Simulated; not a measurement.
**AlSiH (singlet): correlated methods under varied settings at distance Si1–Al2 = 3.191 Å**

Aim: run AlSiH (singlet) at one geometry under a spread of methods and options, and see what each costs and gives.

The runs use an electronic-structure code, Gaussian basis; the settings change from run to run.

34 further runs of the same task are left out: 2 for a known fault of the program, 29 that didn't finish, 3 set aside as unsound or not needed.

## 1. The system

The geometry derives from a PBE0/def2-TZVP stationary point (not a proven minimum). One bond is set to the value named and the two fragments are kept rigid.

3 atoms, charge 0, spin multiplicity 1.

Atoms are counted from 1 here; the program's logs count them from 0.

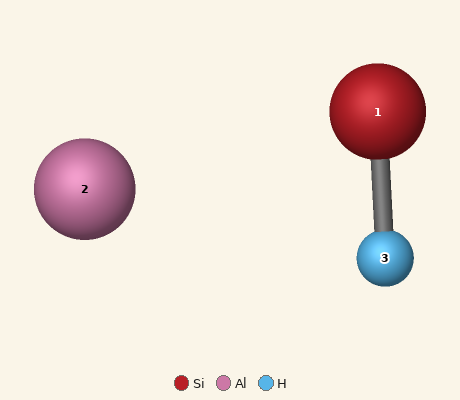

The geometry (silicon red, aluminium pink, hydrogen blue); atoms are numbered from 1 in the order of the file.

## 2. CASCI(2,5)/6-31G

The input, in.yaml:

```yaml
crystal:
  periodic: [false, false, false]
  atoms:
    - {symbol: Si, position_ang: [0.000000, -0.073965, 1.539575]}
    - {symbol: Al, position_ang: [0.000000, 0.022935, -1.649953]}
    - {symbol: H, position_ang: [0.000000, 1.447058, 1.268464]}
basis:
  gaussian: {orbitals: 6-31G}
correlation: {active_space: {window: {electrons: 2, orbitals: 5}, fixed_orbitals: true}}
output: {forces: true}
```

Started as:

```
$ dft run in.yaml --threads 1 --pin off --events-out ev --progress --plain --max-ram 2393MiB
```

Log:

```text
Functional definition: HF
  name "HF"
  cite "Fock, Z. Phys. 61, 126 (1930) doi:10.1007/BF01340294"
  parent pbe
  exchange = exact_x
  correlation = 0
310 factors; integrals over basis functions are off by at most 2.1e-4 eV
mean field evaluation 1: about -14455.7848 eV, gradient 6.2e0 eV
mean field evaluation 2: about -14455.7853 eV, gradient 6.2e0 eV
mean field evaluation 4: about -14456.1948 eV, gradient 7.9e-1 eV
mean field evaluation 8: about -14456.2046 eV, gradient 7.1e-4 eV
mean field evaluation 16: about -14454.6252 eV, gradient 4.0e0 eV
mean field evaluation 32: about -14454.8521 eV, gradient 8.0e-4 eV
mean field evaluation 64: about -14456.0702 eV, gradient 1.8e0 eV
mean field evaluation 96: about -14454.8521 eV, gradient 1.4e-3 eV
mean field -14456.20457585 eV, -531.2557193951 hartree, gradient 3.7e-6 eV, S^2 0.000000; 10 other end points of the search recorded, 0 dependent functions left out
reference -14456.20457585 eV, -531.2557193951 hartree; 14, 14 occupied and 14, 14 virtual orbitals, 310 factors
state -14456.55015233 eV, -531.2684190965 hartree
the calculation of the forces begins
Total energy: -14456.55015233 eV, -531.2684190965 hartree
Atom 0 at     0.000000    -0.073965     1.539575 Å, force     0.000000    -0.153058    -0.587402 eV/Å
Atom 1 at     0.000000     0.022935    -1.649953 Å, force    -0.000000    -0.096905     0.457922 eV/Å
Atom 2 at     0.000000     1.447058     1.268464 Å, force     0.000000     0.249964     0.129480 eV/Å
Dipole moment:     0.000000     0.052701    -0.394891 e Å
```

Wall time 0.45 s (1 thread of Arm Neoverse V2, shared host).

From the report: 13 determinants; active occupations 1.90, 0.07, 0.02, 0.00, 0.00.

## 3. MRCISD+Q(4,7)/STO-3G

Changes to in.yaml since step 2:

```diff
@@ -7,4 +7,4 @@
 basis:
-  gaussian: {orbitals: 6-31G}
-correlation: {active_space: {window: {electrons: 2, orbitals: 5}, fixed_orbitals: true}}
-output: {forces: true}
+  gaussian: {orbitals: STO-3G}
+correlation: {method: fic_mrcisd_q, electrons: all, active_space: {window: {electrons: 4, orbitals: 7}}}
+accuracy: high
```

Same command.

Log:

```text
Functional definition: HF
  name "HF"
  cite "Fock, Z. Phys. 61, 126 (1930) doi:10.1007/BF01340294"
  parent pbe
  exchange = exact_x
  correlation = 0
303 factors; integrals over basis functions are off by at most 1.0e-8 eV
mean field evaluation 1: about -14282.8837 eV, gradient 1.0e1 eV
mean field evaluation 2: about -14282.9013 eV, gradient 1.0e1 eV
mean field evaluation 4: about -14284.0832 eV, gradient 7.8e-1 eV
mean field evaluation 8: about -14284.0864 eV, gradient 1.1e-5 eV
mean field evaluation 16: about -14281.4441 eV, gradient 5.1e-1 eV
mean field evaluation 32: about -14281.4482 eV, gradient 1.4e-2 eV
mean field -14284.08637916 eV, -524.9304923327 hartree, gradient 2.8e-8 eV, S^2 0.000000; 3 other end points of the search recorded, 0 dependent functions left out; unrestricted orbitals would lower it
reference -14284.08637916 eV, -524.9304923327 hartree; 14, 14 occupied and 5, 5 virtual orbitals, 303 factors
state -14285.89261869 eV, -524.9968704112 hartree
contracted CI cycle   1: correlation 0.00000000 eV, 0.0000000000 hartree, residual 8.22e0 eV
contracted CI cycle   2: correlation -1.01798079 eV, -0.0374101040 hartree, residual 3.26e0 eV
contracted CI cycle   3: correlation -1.14215848 eV, -0.0419735498 hartree, residual 8.34e-1 eV
contracted CI cycle   4: correlation -1.15487933 eV, -0.0424410326 hartree, residual 2.92e-1 eV
contracted CI cycle   5: correlation -1.15647378 eV, -0.0424996274 hartree, residual 1.27e-1 eV
contracted CI cycle   6: correlation -1.15671991 eV, -0.0425086725 hartree, residual 4.41e-2 eV
contracted CI cycle   7: correlation -1.15675415 eV, -0.0425099308 hartree, residual 1.62e-2 eV
contracted CI cycle   8: correlation -1.15675730 eV, -0.0425100466 hartree, residual 5.25e-3 eV
contracted CI cycle   9: correlation -1.15675756 eV, -0.0425100564 hartree, residual 1.61e-3 eV
contracted CI cycle  10: correlation -1.15675759 eV, -0.0425100573 hartree, residual 4.56e-4 eV
contracted CI cycle  11: correlation -1.15675759 eV, -0.0425100574 hartree, residual 1.42e-4 eV
contracted CI cycle  12: correlation -1.15675759 eV, -0.0425100574 hartree, residual 4.07e-5 eV
contracted CI cycle  13: correlation -1.15675759 eV, -0.0425100574 hartree, residual 9.84e-6 eV
state -14285.89261869 eV, -524.9968704112 hartree; corrected -14287.09515018 eV, -525.0410626282 hartree
state -14285.70202991 eV, -524.9898664026 hartree
contracted CI cycle   1: correlation 0.00000000 eV, 0.0000000000 hartree, residual 8.08e0 eV
contracted CI cycle   2: correlation -1.14305230 eV, -0.0420063973 hartree, residual 4.22e0 eV
contracted CI cycle   3: correlation -1.32360919 eV, -0.0486417407 hartree, residual 8.88e-1 eV
contracted CI cycle   4: correlation -1.33395370 eV, -0.0490218944 hartree, residual 2.05e-1 eV
contracted CI cycle   5: correlation -1.33458898 eV, -0.0490452405 hartree, residual 6.77e-2 eV
contracted CI cycle   6: correlation -1.33464524 eV, -0.0490473080 hartree, residual 1.70e-2 eV
contracted CI cycle   7: correlation -1.33464991 eV, -0.0490474797 hartree, residual 6.78e-3 eV
contracted CI cycle   8: correlation -1.33465039 eV, -0.0490474972 hartree, residual 2.00e-3 eV
contracted CI cycle   9: correlation -1.33465044 eV, -0.0490474989 hartree, residual 7.59e-4 eV
contracted CI cycle  10: correlation -1.33465044 eV, -0.0490474991 hartree, residual 2.88e-4 eV
contracted CI cycle  11: correlation -1.33465044 eV, -0.0490474992 hartree, residual 1.45e-4 eV
contracted CI cycle  12: correlation -1.33465044 eV, -0.0490474992 hartree, residual 4.39e-5 eV
state -14285.70202991 eV, -524.9898664026 hartree; corrected -14287.11156700 eV, -525.0416659353 hartree
state -14285.70202991 eV, -524.9898664026 hartree; corrected -14287.11156700 eV, -525.0416659353 hartree
the orbitals are reached from a further start. From the first start the search ends at -14285.89253481 eV, -524.9968673286 hartree
WARN: the results are in doubt because another end's mean lies 0.191 eV lower, and its corrected mean 0.016 eV higher
Total energy: -14287.11156700 eV, -525.0416659353 hartree
In doubt: another end's mean lies 0.191 eV lower, and its corrected mean 0.016 eV higher
```

It took 1.4 s on 1 thread of Arm Neoverse V2, shared host.

From the report: 221 determinants; active occupations 1.96, 1.81, 0.18, 0.03, 0.01, 0.00, 0.00. Mind the lines of doubt at the end of the log.

## 4. MRCISD+Q(2,2)/STO-3G

Changes to in.yaml since step 3:

```diff
@@ -8,3 +8,2 @@
   gaussian: {orbitals: STO-3G}
-correlation: {method: fic_mrcisd_q, electrons: all, active_space: {window: {electrons: 4, orbitals: 7}}}
-accuracy: high
+correlation: {method: fic_mrcisd_q, electrons: outside_noble_gas, active_space: {window: {electrons: 2, orbitals: 2}, states: [{multiplicity: 1, weights: [0.5, 1]}, {multiplicity: 3, weights: [1]}]}}
```

Launched as before.

Log:

```text
Functional definition: HF
  name "HF"
  cite "Fock, Z. Phys. 61, 126 (1930) doi:10.1007/BF01340294"
  parent pbe
  exchange = exact_x
  correlation = 0
295 factors; integrals over basis functions are off by at most 2.7e-8 eV
mean field evaluation 1: about -14282.8895 eV, gradient 1.0e1 eV
mean field evaluation 2: about -14282.9003 eV, gradient 1.0e1 eV
mean field evaluation 4: about -14284.0822 eV, gradient 7.8e-1 eV
mean field evaluation 8: about -14284.0864 eV, gradient 3.5e-6 eV
mean field evaluation 16: about -14281.4442 eV, gradient 3.1e-2 eV
mean field evaluation 32: about -14284.0864 eV, gradient 3.4e-7 eV
mean field -14284.08637915 eV, -524.9304923323 hartree, gradient 3.4e-7 eV, S^2 0.000000; 3 other end points of the search recorded, 0 dependent functions left out; unrestricted orbitals would lower it
reference -14284.08637915 eV, -524.9304923323 hartree; 14, 14 occupied and 5, 5 virtual orbitals, 295 factors
state -14283.90435193 eV, -524.9238029553 hartree
state -14283.80823900 eV, -524.9202708703 hartree
contracted CI cycle   1: correlation 0.00000000 eV, 0.0000000000 hartree, residual 7.75e0 eV
contracted CI cycle   2: correlation -2.25939976 eV, -0.0830314097 hartree, residual 2.49e0 eV
contracted CI cycle   3: correlation -2.59817664 eV, -0.0954812304 hartree, residual 1.05e0 eV
contracted CI cycle   4: correlation -2.64909163 eV, -0.0973523218 hartree, residual 4.52e-1 eV
contracted CI cycle   5: correlation -2.65764311 eV, -0.0976665827 hartree, residual 1.82e-1 eV
contracted CI cycle   6: correlation -2.65907049 eV, -0.0977190382 hartree, residual 6.30e-2 eV
contracted CI cycle   7: correlation -2.65924962 eV, -0.0977256212 hartree, residual 2.53e-2 eV
contracted CI cycle   8: correlation -2.65929146 eV, -0.0977271586 hartree, residual 1.43e-2 eV
contracted CI cycle   9: correlation -2.65930262 eV, -0.0977275687 hartree, residual 8.57e-3 eV
contracted CI cycle  10: correlation -2.65930615 eV, -0.0977276985 hartree, residual 3.72e-3 eV
contracted CI cycle  11: correlation -2.65930666 eV, -0.0977277170 hartree, residual 1.53e-3 eV
contracted CI cycle  12: correlation -2.65930674 eV, -0.0977277202 hartree, residual 5.20e-4 eV
state -14283.90435193 eV, -524.9238029553 hartree; corrected -14286.93796169 eV, -525.0352860578 hartree
contracted CI cycle   1: correlation 0.00000000 eV, 0.0000000000 hartree, residual 6.72e0 eV
contracted CI cycle   2: correlation -2.00401905 eV, -0.0736463418 hartree, residual 1.89e0 eV
contracted CI cycle   3: correlation -2.16906684 eV, -0.0797117361 hartree, residual 7.82e-1 eV
contracted CI cycle   4: correlation -2.19655085 eV, -0.0807217547 hartree, residual 3.48e-1 eV
contracted CI cycle   5: correlation -2.20265073 eV, -0.0809459213 hartree, residual 1.85e-1 eV
contracted CI cycle   6: correlation -2.20463447 eV, -0.0810188223 hartree, residual 8.06e-2 eV
contracted CI cycle   7: correlation -2.20542927 eV, -0.0810480307 hartree, residual 7.18e-2 eV
contracted CI cycle   8: correlation -2.20569289 eV, -0.0810577186 hartree, residual 3.87e-2 eV
contracted CI cycle   9: correlation -2.20576614 eV, -0.0810604106 hartree, residual 1.31e-2 eV
contracted CI cycle  10: correlation -2.20577442 eV, -0.0810607148 hartree, residual 5.17e-3 eV
contracted CI cycle  11: correlation -2.20577555 eV, -0.0810607564 hartree, residual 1.89e-3 eV
contracted CI cycle  12: correlation -2.20577570 eV, -0.0810607617 hartree, residual 8.24e-4 eV
contracted CI cycle  13: correlation -2.20577573 eV, -0.0810607630 hartree, residual 3.53e-4 eV
state -14283.80823900 eV, -524.9202708703 hartree; corrected -14286.42114685 eV, -525.0162934627 hartree
state -14284.76426745 eV, -524.9554042677 hartree
contracted CI cycle   1: correlation 0.00000000 eV, 0.0000000000 hartree, residual 6.63e0 eV
contracted CI cycle   2: correlation -1.77439364 eV, -0.0652077637 hartree, residual 1.37e0 eV
contracted CI cycle   3: correlation -1.86130766 eV, -0.0684017950 hartree, residual 5.13e-1 eV
contracted CI cycle   4: correlation -1.87482761 eV, -0.0688986437 hartree, residual 2.07e-1 eV
contracted CI cycle   5: correlation -1.87833452 eV, -0.0690275204 hartree, residual 1.13e-1 eV
contracted CI cycle   6: correlation -1.87917342 eV, -0.0690583494 hartree, residual 6.37e-2 eV
contracted CI cycle   7: correlation -1.87949515 eV, -0.0690701728 hartree, residual 3.78e-2 eV
contracted CI cycle   8: correlation -1.87957453 eV, -0.0690730898 hartree, residual 1.49e-2 eV
contracted CI cycle   9: correlation -1.87958491 eV, -0.0690734713 hartree, residual 6.58e-3 eV
contracted CI cycle  10: correlation -1.87958699 eV, -0.0690735478 hartree, residual 2.92e-3 eV
contracted CI cycle  11: correlation -1.87958764 eV, -0.0690735718 hartree, residual 1.64e-3 eV
contracted CI cycle  12: correlation -1.87958781 eV, -0.0690735780 hartree, residual 6.65e-4 eV
contracted CI cycle  13: correlation -1.87958783 eV, -0.0690735788 hartree, residual 2.99e-4 eV
state -14284.76426745 eV, -524.9554042677 hartree; corrected -14286.84948078 eV, -525.0320344441 hartree
an earlier search ended where averaged states of different weights were degenerate, so these states were given the mean of their weights and the orbitals were optimised with it; in the result, neighbours among these states lie up to 9.6e-2 eV apart
Total energy: -14286.74752487 eV, -525.0282876338 hartree
```

Run time: 0.45 s. Hardware: 1 thread of Arm Neoverse V2, shared host.

From the report: 2 determinants; active occupations (of the averaged states) 1.29, 0.71.

## 5. BCCD on RHF/STO-3G

The input, in.yaml:

```yaml
crystal:
  periodic: [false, false, false]
  atoms:
    - {symbol: Si, position_ang: [0.000000, -0.073965, 1.539575]}
    - {symbol: Al, position_ang: [0.000000, 0.022935, -1.649953]}
    - {symbol: H, position_ang: [0.000000, 1.447058, 1.268464]}
basis:
  gaussian: {orbitals: STO-3G}
magnetization: {spin_polarized: false}
correlation: {method: bccd, electrons: outside_noble_gas}
```

Launched as before.

Log:

```text
Functional definition: HF
  name "HF"
  cite "Fock, Z. Phys. 61, 126 (1930) doi:10.1007/BF01340294"
  parent pbe
  exchange = exact_x
  correlation = 0
195 factors; integrals over basis functions are off by at most 8.0e-5 eV
mean field evaluation 1: about -14282.8896 eV, gradient 1.0e1 eV
mean field evaluation 2: about -14282.9001 eV, gradient 1.0e1 eV
mean field evaluation 4: about -14284.0818 eV, gradient 7.8e-1 eV
mean field evaluation 8: about -14284.0864 eV, gradient 2.5e-6 eV
mean field evaluation 16: about -14281.4428 eV, gradient 5.1e-1 eV
mean field evaluation 32: about -14281.4442 eV, gradient 1.3e-5 eV
mean field evaluation 64: about -14281.4372 eV, gradient 4.2e-2 eV
mean field evaluation 96: about -14279.4448 eV, gradient 9.8e0 eV
mean field -14284.08638795 eV, -524.9304926557 hartree, gradient 7.4e-6 eV, S^2 0.000000; 3 other end points of the search recorded, 0 dependent functions left out; unrestricted orbitals would lower it
determinant -14284.08638795 eV, -524.9304926557 hartree, with singles and doubles -14286.83608575 eV, -525.0315421862 hartree
determinant -14281.44424308 eV, -524.8333956227 hartree, with singles and doubles -14284.78540974 eV, -524.9561812325 hartree
10 core orbitals not correlated: weight in the atoms' cores, before any rotation towards them, 1.000 or more for the frozen orbitals, at most 0.000 for the correlated occupied ones
reference -14284.08638795 eV, -524.9304926557 hartree; 4, 4 occupied and 5, 5 virtual orbitals, 195 factors
second order -1.69683393 eV of doubles, -0.00000000 eV of singles
cycle   1  -2.78072349 eV  change   -3.1e-2 eV  update   3.2e-2
cycle   2  -2.75945016 eV  change    2.1e-2 eV  update   1.2e-2
cycle   3  -2.75647817 eV  change    3.0e-3 eV  update   2.4e-3
cycle   4  -2.75453239 eV  change    1.9e-3 eV  update   9.7e-4
cycle   5  -2.75387531 eV  change    6.6e-4 eV  update   6.6e-4
cycle   6  -2.75374521 eV  change    1.3e-4 eV  update   5.2e-4
cycle   7  -2.75403770 eV  change   -2.9e-4 eV  update   3.2e-4
cycle   8  -2.75416636 eV  change   -1.3e-4 eV  update   1.2e-4
cycle   9  -2.75422967 eV  change   -6.3e-5 eV  update   6.2e-5
cycle  10  -2.75423062 eV  change   -9.5e-7 eV  update   3.0e-5
cycle  11  -2.75421548 eV  change    1.5e-5 eV  update   1.7e-5
cycle  12  -2.75420655 eV  change    8.9e-6 eV  update   8.0e-6
Total energy: -14286.84059450 eV, -525.0317078795 hartree
```

Run time: 0.27 s. Hardware: 1 thread of Arm Neoverse V2, shared host.

From the report: correlation -2.7542 eV; largest double amplitude 0.21.

## 6. BCCD on RHF/def2-SVPD

Changes to in.yaml since step 5:

```diff
@@ -7,4 +7,5 @@
 basis:
-  gaussian: {orbitals: STO-3G}
+  gaussian: {orbitals: def2-SVPD}
 magnetization: {spin_polarized: false}
 correlation: {method: bccd, electrons: outside_noble_gas}
+scf: {lower_state_search: off}
```

The command is unchanged.

Log:

```text
Functional definition: HF
  name "HF"
  cite "Fock, Z. Phys. 61, 126 (1930) doi:10.1007/BF01340294"
  parent pbe
  exchange = exact_x
  correlation = 0
these checks for a lower state are left out or cut short: stability, starts, cluster_reference, orbital_swaps, neighbouring_geometries, increment
523 factors; integrals over basis functions are off by at most 9.4e-4 eV
mean field evaluation 1: about -14452.4303 eV, gradient 7.5e0 eV
mean field evaluation 2: about -14452.4305 eV, gradient 7.5e0 eV
mean field evaluation 4: about -14452.9932 eV, gradient 1.1e0 eV
mean field evaluation 8: about -14453.0111 eV, gradient 2.0e-3 eV
mean field -14453.01114114 eV, -531.1383628341 hartree, gradient 2.0e-6 eV, S^2 0.000000; 0 other end points of the search recorded, 0 dependent functions left out
10 core orbitals not correlated: weight in the atoms' cores, before any rotation towards them, 1.000 or more for the frozen orbitals, at most 0.000 for the correlated occupied ones
reference -14453.01114114 eV, -531.1383628341 hartree; 4, 4 occupied and 42, 42 virtual orbitals, 523 factors
second order -3.45359192 eV of doubles, -0.00000000 eV of singles
cycle   1  -4.17346710 eV  change   -7.2e-1 eV  update   9.5e-2
cycle   2  -4.52832089 eV  change   -3.5e-1 eV  update   4.4e-2
cycle   3  -4.55250022 eV  change   -2.4e-2 eV  update   1.4e-2
cycle   4  -4.55431014 eV  change   -1.8e-3 eV  update   6.4e-3
cycle   5  -4.55557747 eV  change   -1.3e-3 eV  update   3.2e-3
cycle   6  -4.55476625 eV  change    8.1e-4 eV  update   1.9e-3
cycle   7  -4.55463411 eV  change    1.3e-4 eV  update   1.1e-3
cycle   8  -4.55539807 eV  change   -7.6e-4 eV  update   5.5e-4
cycle   9  -4.55527514 eV  change    1.2e-4 eV  update   2.4e-4
cycle  10  -4.55521032 eV  change    6.5e-5 eV  update   9.1e-5
cycle  11  -4.55521206 eV  change   -1.7e-6 eV  update   4.3e-5
cycle  12  -4.55521440 eV  change   -2.3e-6 eV  update   2.5e-5
cycle  13  -4.55521854 eV  change   -4.1e-6 eV  update   1.5e-5
cycle  14  -4.55520383 eV  change    1.5e-5 eV  update   8.5e-6
cycle  15  -4.55520206 eV  change    1.8e-6 eV  update   4.0e-6
Total energy: -14457.56634320 eV, -531.3057634220 hartree
Checks for a lower state left out: stability, starts, cluster_reference, orbital_swaps, neighbouring_geometries, increment
```

Run time: 0.48 s. Hardware: 1 thread of Arm Neoverse V2, shared host.

From the report: correlation -4.5552 eV; largest double amplitude 0.09.

## 7. BCCD(T) on RHF/STO-3G

Changes to in.yaml since step 6:

```diff
@@ -7,5 +7,5 @@
 basis:
-  gaussian: {orbitals: def2-SVPD}
+  gaussian: {orbitals: STO-3G}
 magnetization: {spin_polarized: false}
-correlation: {method: bccd, electrons: outside_noble_gas}
-scf: {lower_state_search: off}
+hamiltonian: {pseudopotentials: {relativity: none}}
+correlation: {method: bccd_t, electrons: outside_noble_gas}
```

Launched as before.

Log:

```text
Functional definition: HF
  name "HF"
  cite "Fock, Z. Phys. 61, 126 (1930) doi:10.1007/BF01340294"
  parent pbe
  exchange = exact_x
  correlation = 0
195 factors; integrals over basis functions are off by at most 8.0e-5 eV
mean field evaluation 1: about -14282.8896 eV, gradient 1.0e1 eV
mean field evaluation 2: about -14282.9001 eV, gradient 1.0e1 eV
mean field evaluation 4: about -14284.0818 eV, gradient 7.8e-1 eV
mean field evaluation 8: about -14284.0864 eV, gradient 2.5e-6 eV
mean field evaluation 16: about -14281.4428 eV, gradient 5.1e-1 eV
mean field evaluation 32: about -14281.4442 eV, gradient 1.3e-5 eV
mean field evaluation 64: about -14281.4372 eV, gradient 4.2e-2 eV
mean field evaluation 96: about -14279.4448 eV, gradient 9.8e0 eV
mean field -14284.08638795 eV, -524.9304926557 hartree, gradient 7.4e-6 eV, S^2 0.000000; 3 other end points of the search recorded, 0 dependent functions left out; unrestricted orbitals would lower it
determinant -14284.08638795 eV, -524.9304926557 hartree, with singles and doubles -14286.83608575 eV, -525.0315421862 hartree
determinant -14281.44424308 eV, -524.8333956227 hartree, with singles and doubles -14284.78540974 eV, -524.9561812325 hartree
10 core orbitals not correlated: weight in the atoms' cores, before any rotation towards them, 1.000 or more for the frozen orbitals, at most 0.000 for the correlated occupied ones
reference -14284.08638795 eV, -524.9304926557 hartree; 4, 4 occupied and 5, 5 virtual orbitals, 195 factors
second order -1.69683393 eV of doubles, -0.00000000 eV of singles
cycle   1  -2.78072349 eV  change   -3.1e-2 eV  update   3.2e-2
cycle   2  -2.75945016 eV  change    2.1e-2 eV  update   1.2e-2
cycle   3  -2.75647817 eV  change    3.0e-3 eV  update   2.4e-3
cycle   4  -2.75453239 eV  change    1.9e-3 eV  update   9.7e-4
cycle   5  -2.75387531 eV  change    6.6e-4 eV  update   6.6e-4
cycle   6  -2.75374521 eV  change    1.3e-4 eV  update   5.2e-4
cycle   7  -2.75403770 eV  change   -2.9e-4 eV  update   3.2e-4
cycle   8  -2.75416636 eV  change   -1.3e-4 eV  update   1.2e-4
cycle   9  -2.75422967 eV  change   -6.3e-5 eV  update   6.2e-5
cycle  10  -2.75423062 eV  change   -9.5e-7 eV  update   3.0e-5
cycle  11  -2.75421548 eV  change    1.5e-5 eV  update   1.7e-5
cycle  12  -2.75420655 eV  change    8.9e-6 eV  update   8.0e-6
perturbative correction -0.01029402 eV, -0.0003782982 hartree
Total energy: -14286.85088852 eV, -525.0320861777 hartree
```

Run time: 0.27 s. Hardware: 1 thread of Arm Neoverse V2, shared host.

From the report: correlation -2.7645 eV; largest double amplitude 0.21.

[end of part 1 of 2]
